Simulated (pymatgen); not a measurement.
# TiFeH₂: X-ray and neutron lines compared

TiFeH₂, orthorhombic, space group Cmmm (No. 65); a = 6.144 Å, b = 7.026 Å and c = 2.784 Å (computed by DFT). Both patterns were computed from this one structure by kinematic theory, for Cu Kα₁ radiation (1.5406 Å) and neutrons of 1.909 Å (nuclear scattering alone). The axis d doesn’t depend on the wavelength, so lines of the same planes stand at the same place.

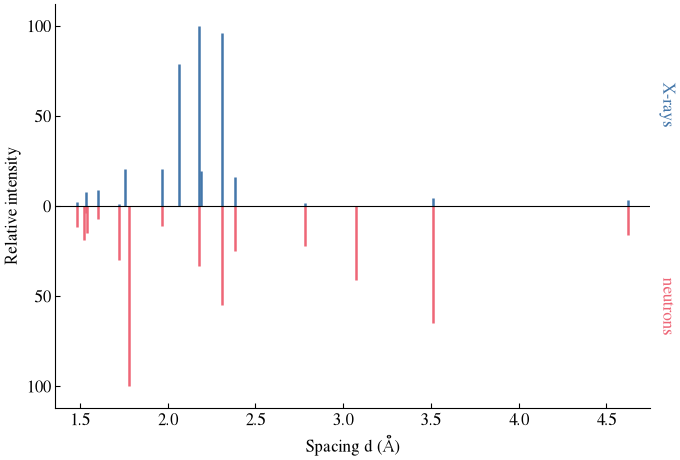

In the range that both cover, (021) (d = 2.182 Å) is the strongest line with X-rays and (221) (d = 1.779 Å) with neutrons. (020) goes from 4 % with X-rays to 65 % with neutrons. (021) goes from 100 % with X-rays to 33 % with neutrons. X-rays scatter from electrons, so Fe with 26 of them outweighs H with 1, and the atoms' scattering falls off towards small d. Neutrons scatter from nuclei, without such a fall-off, and with scattering lengths that have nothing to do with the number of electrons: 9.4 fm for Fe, −3.4 fm for Ti and −3.7 fm for H. The negative sign of Ti and H means a phase opposite to that of the other nuclei. The X-ray pattern was computed with the atoms at rest, the neutron pattern with B factors of 0.3 to 0.7 Å². Both patterns are scaled to their strongest line in the range shown; lines under about 1 % are missing. The structure is taken as given: this run doesn't tell whether it is the form that the compound takes at room conditions.

What the underlying runs cost (pymatgen, TiFeH2), all on 1 thread of Arm Neoverse V2, shared host:

| run | wall time |
| --- | --- |
| X-ray powder pattern | 1.5 s |
| neutron powder pattern | 1.5 s |
